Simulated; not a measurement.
## Single-point calculation, with input and output: Ni$_{2}$Si

The run: single-point calculation of Ni$_{2}$Si (P6₃/mmc, 6 atoms in the cell). Method and program: DFT r2SCAN, scalar-relativistic, plane waves, PAW, no spin polarisation.

The structure derives from an entry of the Crystallography Open Database. It belongs to a series of runs on one base structure; here: the database's cell and atoms. Figures and captions count atoms from 1; the log counts them from 0 in places.

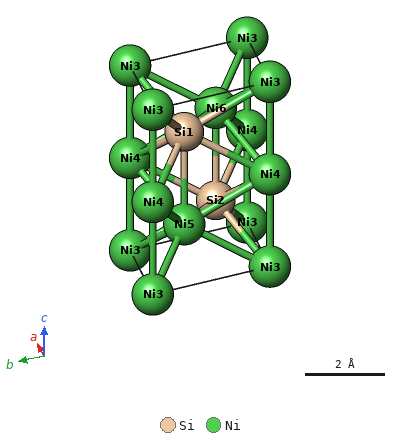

Fig. 1: The structure as given in the input (ball-and-stick view of the cell of the calculation, seen at an oblique angle; atoms are numbered from 1 in the order of the input). An atom can appear more than once, as a periodic image. Near neighbours in the periodic cell (some may lie outside the picture): Si has 11 Ni at 2.21 to 2.54 Å; Ni has 8 Ni at 2.47 to 2.54 Å and 6 Si at 2.54 Å; Ni has 6 Ni at 2.54 Å and 5 Si at 2.21 to 2.47 Å.

## The input
```yaml
crystal:
  lattice:
    - [3.836, 0.0, 0.0]
    - [-1.918, 3.3220734489, 0.0]
    - [0.0, 0.0, 4.948]
  atoms:
    - { symbol: Si, position: [0.3333333333, 0.6666666667, 0.75] }
    - { symbol: Si, position: [0.6666666667, 0.3333333333, 0.25] }
    - { symbol: Ni, position: [0.0, 0.0, 0.0] }
    - { symbol: Ni, position: [0.0, 0.0, 0.5] }
    - { symbol: Ni, position: [0.3333333333, 0.6666666667, 0.25] }
    - { symbol: Ni, position: [0.6666666667, 0.3333333333, 0.75] }
basis:
  ecutwfc: 500
kpoints:
  mp_grid: { grid: [12, 12, 8] }
hamiltonian:
  xc: r2scan
scf:
  occupations: { method: gaussian, width: 0.1 }
output:
  forces: true
  stress: true
  eigenvalues: true
  populations: true
```

Hardware: 2 threads of Arm Neoverse V1, 24 GiB of memory available, shared host.

Launched with:
```bash
dft run input.yaml --threads 2 --pin off --max-ram 5120MiB --backend cpu --events-out ev --progress --plain --runs-dir out
```

## Log
```
Engine: dft, aarch64-unknown-linux-gnu
Pseudopotentials: kind: paw
Pseudopotential: Si, paw, valence charge 4, recommended cutoff 500 eV (meta_gga), Si.paw
Pseudopotential: Ni, paw, valence charge 18, recommended cutoff 500 eV (meta_gga), Ni.paw
Functional definition: r2SCAN
  parameter k0 = 0.174
  parameter k1 = 0.065
  parameter a1 = 4.9479
  exchange = r2scan_x(k0 = k0, k1 = k1, a1 = a1)
  correlation = r2scan_c
Crystal: 6 atoms, lattice volume = 63.055 Å³
Basis set: ecut = 500 eV, 1585 PW (Γ), exchange–correlation on 120×120×160 points (64 copies of the dense FFT grid, shifted against one another)
Bands: 48, of which v1, the nominal top of the filled ones, is band 40 counted from 1 (39 counted from 0)
Symmetry: 24 space group operations
Space group: P63/mmc (ITA 194), of the structure as read, at distance tolerance 4.0e-5 Å
k-points: 95 of 1152
Non-local potential: Si, projectors of the file, l = 0: 2, l = 1: 2, l = 2: 2
Non-local potential: Ni, projectors of the file, l = 0: 3, l = 1: 2, l = 2: 3, l = 3: 1
PAW form: soft (Blöchl's): semilocal exchange-correlation on the pseudo side does not see the compensation charge
PAW frozen core: Si, regenerated for the run's functional (the file was generated under x = pbe(κ = 0.804, μ = 0.2195149727645171), c = pbe(β = 0.06672455060314922))
PAW frozen core: Ni, regenerated for the run's functional (the file was generated under x = pbe(κ = 0.804, μ = 0.2195149727645171), c = pbe(β = 0.06672455060314922))
PAW one-centre angular grid: Si, 302 points (default); XC on 160 Gauss nodes
PAW one-centre angular grid: Ni, 590 points (default); XC on 160 Gauss nodes
Initial density: superposition of atomic densities (neutral atoms: chi_scale 0, normalization atom), corrected by the library's trained network
Initial wavefunctions: pseudopotential atomic-orbital guess
Functional: x = r2scan, c = r2scan; τ floored in thin density (d = 2e-4 eV/Å³)
SCF iter   1: F=—  HF=-24661.946284 eV  |F-HF|=—  |Δ(HF+E_count)|=         —  Δρ=3.06e-2  dr2=4.73e-1  dr2_τ=2.19e-1  ethr=1.77e-3  ⟨swp⟩=5.5  Hψ=17068  notcnv=0  defer=7
preconditioner: auto → Kerker (q_TF=auto, 2.839 Å⁻¹)  [metal: Δε(μ)=0.005 eV  Ē_g=7.951 eV  σ=0.100 eV  W_gap=0.03  n_scr=22 (ndim 8)  ℏωp=32.4 eV  f_vac=0.000  D(μ)=3.08/eV (n_scr^D=22)]
SCF iter   2: F=—  HF=-24662.195307 eV  |F-HF|=—  |Δ(HF+E_count)|=   2.49e-1  Δρ=2.43e-2  dr2=2.47e-1  dr2_τ=3.38e-3  ethr=5.92e-4  ⟨swp⟩=3.0  Hψ=8820  notcnv=0  defer=218
SCF iter   3: F=—  HF=-24662.179564 eV  |F-HF|=—  |Δ(HF+E_count)|=   1.57e-2  Δρ=2.09e-2  dr2=2.11e-1  dr2_τ=7.22e-4  ethr=3.09e-4  ⟨swp⟩=2.5  Hψ=6625  notcnv=0  defer=218
SCF iter   4: F=—  HF=-24662.165019 eV  |F-HF|=—  |Δ(HF+E_count)|=   1.45e-2  Δρ=8.43e-3  dr2=3.84e-2  dr2_τ=2.22e-4  ethr=2.64e-4  ⟨swp⟩=2.0  Hψ=5511  notcnv=0  defer=218
SCF iter   5: F=—  HF=-24662.159569 eV  |F-HF|=—  |Δ(HF+E_count)|=   5.45e-3  Δρ=1.70e-3  dr2=1.43e-3  dr2_τ=3.41e-5  ethr=4.80e-5  ⟨swp⟩=2.1  Hψ=6877  notcnv=0  defer=218
SCF iter   6: F=—  HF=-24662.159923 eV  |F-HF|=—  |Δ(HF+E_count)|=   3.53e-4  Δρ=1.26e-3  dr2=5.72e-4  dr2_τ=4.90e-6  ethr=1.79e-6  ⟨swp⟩=2.0  Hψ=7743  notcnv=0  defer=218
SCF iter   7: F=—  HF=-24662.159914 eV  |F-HF|=—  |Δ(HF+E_count)|=   8.42e-6  Δρ=4.02e-4  dr2=8.25e-5  dr2_τ=5.16e-7  ethr=7.15e-7  ⟨swp⟩=2.0  Hψ=6641  notcnv=0  defer=218
SCF iter   8: F=—  HF=-24662.159904 eV  |F-HF|=—  |Δ(HF+E_count)|=   1.00e-5  Δρ=8.00e-5  dr2=3.69e-6  dr2_τ=2.15e-8  ethr=1.03e-7  ⟨swp⟩=2.6  Hψ=6616  notcnv=0  defer=218
SCF iter   9: F=—  HF=-24662.159904 eV  |F-HF|=—  |Δ(HF+E_count)|=   3.21e-7  Δρ=3.70e-5  dr2=6.94e-7  dr2_τ=1.87e-9  ethr=4.61e-9  ⟨swp⟩=1.5  Hψ=4750  notcnv=0  defer=218
SCF iter  10: F=-24662.159904 eV  HF=-24662.159904 eV  |F-HF|=8.31e-8  |Δ(HF+E_count)|=   7.05e-8  Δρ=1.45e-5  dr2=9.94e-8  dr2_τ=4.09e-10  ethr=1.25e-10  ⟨swp⟩=9.0  Hψ=24639  notcnv=0
SCF 1 converged in 10 iterations: F = -24662.159904 eV  dr2 = 9.94e-8
  greatest PAW one-centre occupation: 1.001 electrons in one spin orbital (limit 2), on the Ni atom at site 3 (counted from 0), in its partial waves of l = 1
```

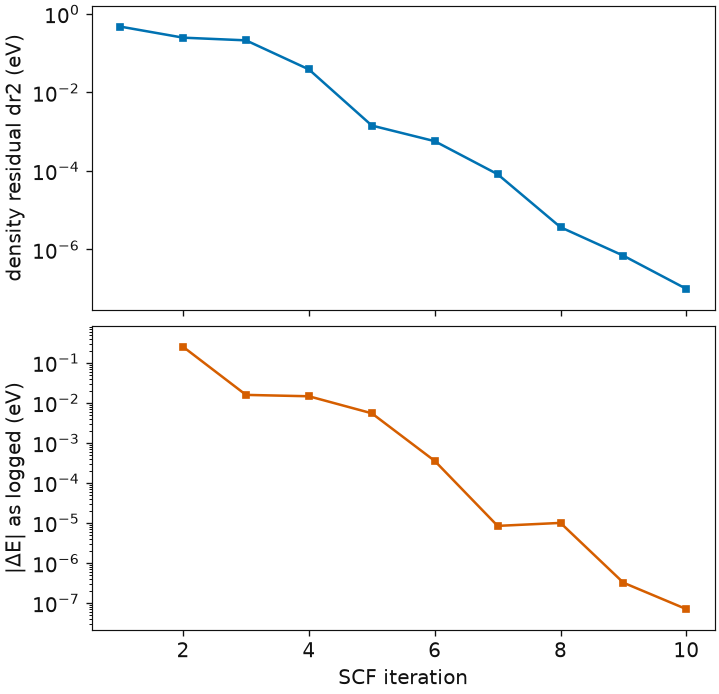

Fig. 2: Convergence of the self-consistent field: density residual dr2 and size of the energy change against the SCF iteration. The residual falls at every step.

```
SCF converged after 10 iterations
Free energy (F): -24662.159904 eV
Harris-Foulkes:  -24662.159904 eV  (|F-HF|=8.31e-8)
Internal energy: -24662.143258 eV  (E = F + TS)
E sigma→0 (E₀):  -24662.151581 eV
Entropy (-TS):   -0.016645 eV (-2.774 meV/atom)
Fermi energy:    17.839363 eV
--- Per-component energies (eV) ---
  E_band       = -1187.425411
  E_kinetic    = 1232.370713
  E_local      = -15743.605941  (includes V_loc(G=0)·N_el)
  E_nonlocal   = 2617.326596
  E_hartree    = 6756.711997
  E_xc         = -425.642147
  E_vxc        = -580.193350  (∫ρ·V_xc dr)
  E_paw        = -7626.055370  (= ΣΔE_a)
  E_vpaw       = -2266.923743  (= ΣTr[D̂ρ^β])
  E_aug_tail   = 0.000866  (compensation charges beyond the density's cutoff)
  E_vtau       = 40.170784  (kinetic-family band-sum trace: ∫τ·v_τ [+ j·A + Jᵃ·Aᵃ] dr)
  E_ewald      = -11471.896832
  E_core_change = -1.353140  (= ΣΔE_core)
  E_smearing   = -0.016645  (= −TS)
  E_closure    = -0.000000  (closes the sum)
  Σ components = -24662.159904   (vs F -24662.159904, Δ=0.00e0)
--- Forces (eV/Å), atoms counted from 1 ---
  atom   1  Si     0.00000000    -0.00000000     0.00000000
  atom   2  Si    -0.00000000     0.00000000     0.00000000
  atom   3  Ni    -0.00000000    -0.00000000     0.00000000
  atom   4  Ni    -0.00000000    -0.00000000     0.00000000
  atom   5  Ni     0.00000000     0.00000000     0.00000000
  atom   6  Ni     0.00000000    -0.00000000     0.00000000
  max |Σ_I F_I| component: 1.85e-17 eV/Å
--- Stress (GPa, compression-positive) ---
        4.905420      -0.000000       0.000000
        0.000000       4.905420       0.000000
        0.000000       0.000000       0.673299
  P = ⅓ Tr σ = 3.4947 GPa (34.947 kbar)
--- Band table (eV; the first three rows and the last of 95) ---
  k-point 0: bands = ["-89.4069", "-89.4058", "-89.1397", "-89.1277", "-48.4072", "-48.4072", "-48.4026", "-48.4026", "-48.2508", "-48.2467", "-48.1484", "-48.0608", "-48.0608", "-48.0547", "-48.0547", "-48.0160", "4.3018", "9.0532", "10.7462", "12.2959", "12.2959", "13.5628", "13.5628", "13.6976", "13.7734", "13.7734", "14.4105", "14.4105", "15.6683", "15.6683", "15.9032", "16.3484", "16.3484", "16.3824", "16.3824", "16.5496", "17.1868", "17.1868", "17.9054", "20.7882", "20.7882", "20.9404", "20.9404", "21.1098", "21.4653", "22.4381", "22.4381", "24.2789"]
  k-point 1: bands = ["-89.4069", "-89.4059", "-89.1393", "-89.1282", "-48.4070", "-48.4070", "-48.4028", "-48.4028", "-48.2508", "-48.2470", "-48.1432", "-48.0605", "-48.0605", "-48.0550", "-48.0550", "-48.0210", "4.4015", "8.5167", "11.2257", "12.3182", "12.3182", "13.3731", "13.3731", "13.7095", "13.9392", "13.9392", "14.4042", "14.4042", "15.7327", "15.7327", "15.8713", "16.3452", "16.3452", "16.3820", "16.3820", "16.5763", "17.1343", "17.1343", "18.0674", "20.8952", "20.8952", "20.9662", "20.9662", "21.1112", "21.3221", "22.3148", "22.3148", "24.4153"]
  k-point 2: bands = ["-89.4068", "-89.4060", "-89.1380", "-89.1295", "-48.4065", "-48.4065", "-48.4033", "-48.4033", "-48.2506", "-48.2476", "-48.1287", "-48.0599", "-48.0599", "-48.0556", "-48.0556", "-48.0353", "4.6983", "7.5843", "11.9964", "12.3857", "12.3857", "13.1112", "13.1112", "13.7029", "14.1304", "14.1304", "14.3901", "14.3901", "15.8160", "15.9081", "15.9081", "16.3384", "16.3384", "16.3816", "16.3816", "16.5131", "16.9843", "16.9843", "18.6722", "21.0220", "21.0465", "21.0465", "21.1493", "21.2126", "21.2126", "22.0252", "22.0252", "24.4632"]
  k-point 94: bands = ["-89.4060", "-89.4060", "-89.1341", "-89.1341", "-48.4083", "-48.4083", "-48.4058", "-48.4058", "-48.2532", "-48.2532", "-48.0797", "-48.0797", "-48.0618", "-48.0618", "-48.0498", "-48.0498", "8.4732", "8.4732", "10.6360", "10.6360", "11.5050", "11.5050", "13.6471", "13.6471", "14.4364", "14.4364", "14.8198", "14.8198", "15.1561", "15.1561", "15.3894", "15.3894", "16.0699", "16.0699", "16.3762", "16.3762", "16.4634", "16.4634", "16.5927", "16.5927", "17.6383", "17.6383", "23.6713", "23.6713", "24.3461", "24.3461", "26.3988", "26.3988"]
--- Löwdin populations: 6 sites ---
  site symbol       q [e]
     0     Si      4.4204
     1     Si      4.4204
     2     Ni     17.5496
     3     Ni     17.5496
     4     Ni     17.5918
     5     Ni     17.5918
  spilling = 0.010955 (of n_electrons = 80.000000)
```

## File populations.tsv
```
# site	symbol	l	j	q
# orbitals = lowdin
# n_electrons = 80.000000
# spilling = 0.010955
0	Si	0_3S	-	1.330546
0	Si	1_3P	-	3.089834
1	Si	0_3S	-	1.330546
1	Si	1_3P	-	3.089834
2	Ni	0_3S	-	1.991855
2	Ni	0_4S	-	0.609812
2	Ni	1_3P	-	5.997163
2	Ni	2_3D	-	8.950777
3	Ni	0_3S	-	1.991855
3	Ni	0_4S	-	0.609812
3	Ni	1_3P	-	5.997163
3	Ni	2_3D	-	8.950777
4	Ni	0_3S	-	1.986337
4	Ni	0_4S	-	0.618491
4	Ni	1_3P	-	5.993100
4	Ni	2_3D	-	8.993879
5	Ni	0_3S	-	1.986337
5	Ni	0_4S	-	0.618491
5	Ni	1_3P	-	5.993100
5	Ni	2_3D	-	8.993879
```

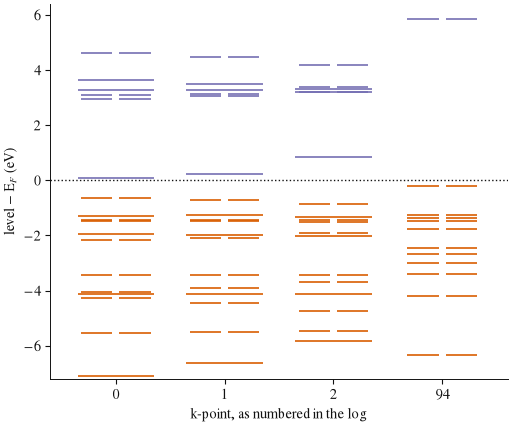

Fig. 3: Kohn–Sham levels near the Fermi level (dotted) at the few k-points that the log prints; levels within 0.02 eV of each other stand side by side. The system is metallic on the full mesh.

## Results in brief

```csv
quantity,value
outcome,converged
space group (tolerance 0.01 Å),P6₃/mmc (194)
electrons treated,80
free energy,−24662.1599 eV
Fermi energy,17.839 eV
gap on the k-point mesh,none (metallic)
pressure,3.49 GPa
largest force (length of the vector),under 0.001 eV/Å
wall time,29 s (CPU time 57 s)
peak memory,0.67 GiB
```

## Remarks

The run has no spin polarisation, so a magnetic state may lie lower.
